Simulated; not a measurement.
Single-point calculation, with input and output: TaN

- system: TaN (Cm, 2 atoms in the cell)
- method: DFT LDA, scalar-relativistic, plane waves, PAW, no spin polarisation

The structure derives from an entry of the Crystallography Open Database. Figures and captions count atoms from 1; the log counts them from 0 in places.

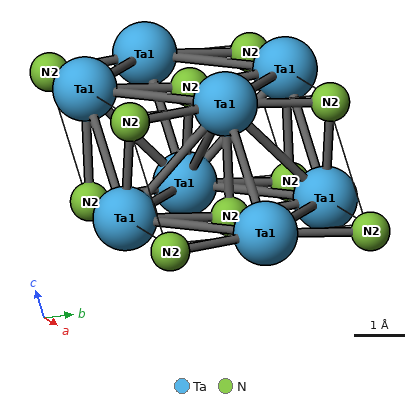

Fig. 1: The structure as given in the input (ball-and-stick view of the cell 2 times as large as that of the calculation, set on its symmetry axes, seen slightly off an axis; atoms are numbered from 1 in the order of the input).

**Results in brief**

```csv
quantity,value
outcome,converged
space group (tolerance 0.01 Å),Cm (8)
electrons treated,18
free energy,−10058.2841 eV
Fermi energy,21.934 eV
gap on the k-point mesh,none (metallic)
pressure,15.22 GPa
largest force (length of the vector),3.528 eV/Å
hardware,"1 thread of Intel Xeon (Granite Rapids), 32 GiB of memory available, shared host"
wall time,29 s
peak memory,0.95 GiB
```

Spin–orbit coupling is left out, which matters for Ta.

**Input**
```yaml
crystal:
  lattice:
    - [0.0, 2.174269374, 2.174269374]
    - [2.174269374, 0.0, 2.174269374]
    - [2.174269374, 2.174269374, 0.0]
  atoms:
    - { symbol: Ta, position: [0.4973832296, 0.5061057976, 0.5026167704] }
    - { symbol: "N", position: [0.033804459, -0.0788770711, -0.033804459] }
basis:
  ecutwfc: 520.0
kpoints:
  mp_grid: { grid: [18, 18, 18] }
hamiltonian:
  xc: lda
scf:
  occupations: { method: gaussian, width: 0.15 }
output:
  forces: true
  stress: true
  eigenvalues: true
  write_density: true
  write_potential: true
  elf: true
  volumetric_format: npy
```

Run as:
```bash
dft run input.yaml --threads 1 --pin off --max-ram 2048MiB --backend cpu --events-out ev --progress --plain --runs-dir out
```

**Log**
```
Engine: dft, x86_64-unknown-linux-gnu
Pseudopotentials: kind: paw
Pseudopotential: Ta, paw, valence charge 13, recommended cutoff 420 eV (normal), Ta.paw
Pseudopotential: N, paw, valence charge 5, recommended cutoff 420 eV (normal), N.paw
Functional definition: SPW92
  exchange = slater_x
  correlation = pw_c
Crystal: 2 atoms, lattice volume = 20.557 Å³
Basis set: ecut = 520 eV, 537 PW (Γ)
Bands: 13, of which v1, the nominal top of the filled ones, is band 9 counted from 1 (8 counted from 0)
Symmetry: 2 space group operations
Space group: Cm (ITA 8), of the structure as read, at distance tolerance 2.7e-5 Å
k-points: 1550 of 5832 (time reversal used)
Non-local potential: Ta, projectors of the file, l = 0: 3, l = 1: 2, l = 2: 2, l = 3: 1
Non-local potential: N, projectors of the file, l = 0: 2, l = 1: 2, l = 2: 1
PAW form: soft (Blöchl's): semilocal exchange-correlation on the pseudo side does not see the compensation charge
PAW frozen core: Ta, regenerated for the run's functional, and the local potential with it (the file was generated under x = pbe(κ = 0.804, μ = 0.2195149727645171), c = pbe(β = 0.06672455060314922))
PAW frozen core: N, regenerated for the run's functional, and the local potential with it (the file was generated under x = pbe(κ = 0.804, μ = 0.2195149727645171), c = pbe(β = 0.06672455060314922))
PAW one-centre angular grid: Ta, 590 points (default); XC on 64 Gauss nodes
PAW one-centre angular grid: N, 110 points (default); XC on 64 Gauss nodes
Initial density: superposition of atomic densities (neutral atoms: chi_scale 0, normalization atom), corrected by the library's trained network
Initial wavefunctions: pseudopotential atomic-orbital guess
Functional: x = slater, c = lda
SCF iter   1: F=—  HF=-10058.301751 eV  |F-HF|=—  |Δ(HF+E_count)|=         —  Δρ=1.84e-2  dr2=7.34e-2  ethr=1.77e-3  ⟨swp⟩=5.4  Hψ=101997  notcnv=0
preconditioner: auto → none  [metal: Δε(μ)=0.003 eV  Ē_g=11.284 eV  σ=0.150 eV  W_gap=0.01  n_scr=8 (ndim 8)  ℏωp=25.9 eV  f_vac=0.000  D(μ)=0.81/eV (n_scr^D=8)  sad-step TF]
SCF iter   2: F=—  HF=-10058.291713 eV  |F-HF|=—  |Δ(HF+E_count)|=   1.00e-2  Δρ=1.14e-2  dr2=3.07e-2  ethr=4.08e-4  ⟨swp⟩=1.0  Hψ=32550  notcnv=0
SCF iter   3: F=—  HF=-10058.284146 eV  |F-HF|=—  |Δ(HF+E_count)|=   7.57e-3  Δρ=1.04e-3  dr2=1.28e-4  ethr=1.70e-4  ⟨swp⟩=2.1  Hψ=25777  notcnv=0
SCF iter   4: F=—  HF=-10058.284068 eV  |F-HF|=—  |Δ(HF+E_count)|=   7.75e-5  Δρ=1.95e-4  dr2=6.59e-6  ethr=7.13e-7  ⟨swp⟩=2.0  Hψ=34070  notcnv=0
SCF iter   5: F=—  HF=-10058.284067 eV  |F-HF|=—  |Δ(HF+E_count)|=   1.72e-6  Δρ=3.09e-5  dr2=9.89e-8  ethr=3.66e-8  ⟨swp⟩=2.6  Hψ=32100  notcnv=0
SCF iter   6: F=-10058.284067 eV  HF=-10058.284067 eV  |F-HF|=3.12e-9  |Δ(HF+E_count)|=   2.51e-8  Δρ=8.44e-6  dr2=6.89e-9  ethr=5.49e-10  ⟨swp⟩=6.7  Hψ=127495  notcnv=0
SCF 1 converged in 6 iterations: F = -10058.284067 eV  dr2 = 6.89e-9
  greatest PAW one-centre occupation: 1.000 electrons in one spin orbital (limit 2), on the Ta atom at site 0 (counted from 0), in its partial waves of l = 0
SCF converged after 6 iterations
Free energy (F): -10058.284067 eV
Harris-Foulkes:  -10058.284067 eV  (|F-HF|=3.12e-9)
Internal energy: -10058.274838 eV  (E = F + TS)
E sigma→0 (E₀):  -10058.279452 eV
Entropy (-TS):   -0.009228 eV (-4.614 meV/atom)
Fermi energy:    21.934272 eV
--- Per-component energies (eV) ---
  E_band       = -36.989236
  E_kinetic    = 505.480805
  E_local      = -584.390546  (includes V_loc(G=0)·N_el)
  E_nonlocal   = 68.874663
  E_hartree    = 198.348110
  E_xc         = -279.077689
  E_vxc        = -283.622961  (∫ρ·V_xc dr)
  E_paw        = -8268.499731  (= ΣΔE_a)
  E_vpaw       = -140.026697  (= ΣTr[D̂ρ^β])
  E_aug_tail   = 0.000059  (compensation charges beyond the density's cutoff)
  E_ewald      = -1699.349456
  E_core_change = 0.338947  (= ΣΔE_core)
  E_smearing   = -0.009228  (= −TS)
  E_closure    = -0.000000  (closes the sum)
  Σ components = -10058.284067   (vs F -10058.284067, Δ=0.00e0)
--- Forces (eV/Å), atoms counted from 1 ---
  atom   1  Ta    -3.37064480     0.00000000    -1.04174326
  atom   2  N      3.37068015     0.00000000     1.04175347
  max |Σ_I F_I| component: 3.54e-5 eV/Å
--- Stress (GPa, compression-positive) ---
       38.805103       0.000000      -4.435868
        0.000000       0.309174       0.000000
       -4.435868       0.000000       6.536034
  P = ⅓ Tr σ = 15.2168 GPa (152.168 kbar)
--- Band table (eV; the first three rows and the last of 1550) ---
  k-point 0: bands = ["-47.1161", "-13.4828", "-13.3644", "-13.3557", "3.2227", "16.7071", "16.8534", "17.0087", "19.9470", "21.2831", "21.5456", "22.6639", "23.7276"]
  k-point 1: bands = ["-47.1140", "-13.5011", "-13.3795", "-13.3621", "3.3042", "16.3029", "16.7925", "17.1777", "19.9357", "21.0646", "21.3999", "23.0805", "23.9807"]
  k-point 2: bands = ["-47.1080", "-13.5712", "-13.4128", "-13.3720", "3.5408", "15.6493", "16.5456", "17.1912", "19.9056", "20.8320", "21.2769", "23.9658", "24.5658"]
  k-point 1549: bands = ["-47.0250", "-14.2212", "-13.8295", "-13.6780", "4.5537", "14.7881", "15.4259", "17.1460", "19.3130", "24.8658", "25.8209", "25.9044", "26.5073"]
```

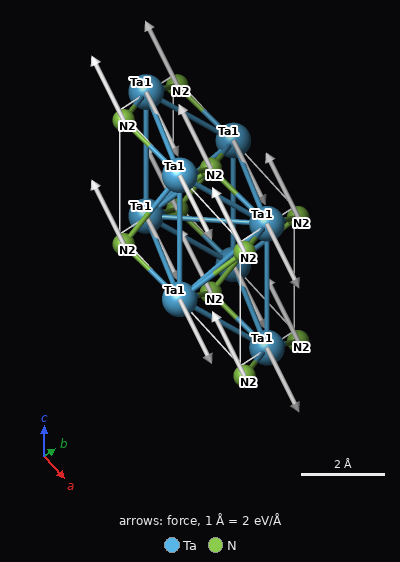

Fig. 2: Forces on the atoms as white arrows (ball-and-stick view of the cell 2 times as large as that of the calculation, set on its symmetry axes, seen slightly off an axis; atoms are numbered from 1 in the order of the input). The largest act on N2 (3.53 eV/Å); Ta1 (3.53 eV/Å). The geometry is not a stationary point of this energy.

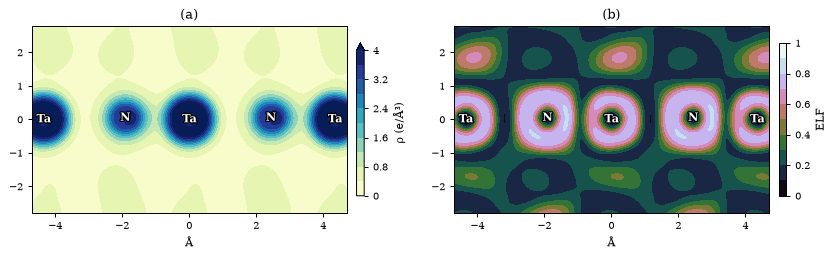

Fig. 3: (a) valence pseudo-density; (b) electron localisation function on the (011) plane of the conventional cell. The section cuts through Ta and N sites. Ta–N (1.91 Å): the density is about 1.1 e/Å³ at the midpoint; the ELF peaks at about 0.80 in the valence shell of N, 0.6 Å from its nucleus, and drops to about 0.30 between the two atoms; no shared pair; the contact is polar. Away from the nuclei the density in this plane falls to 0.19 e/Å³ at its lowest. The strong features right at Ta lie inside the PAW spheres (semicore, d or f shells) and say nothing about bonding. In a PAW calculation such maps are meaningful between the atoms, not at the nuclei.
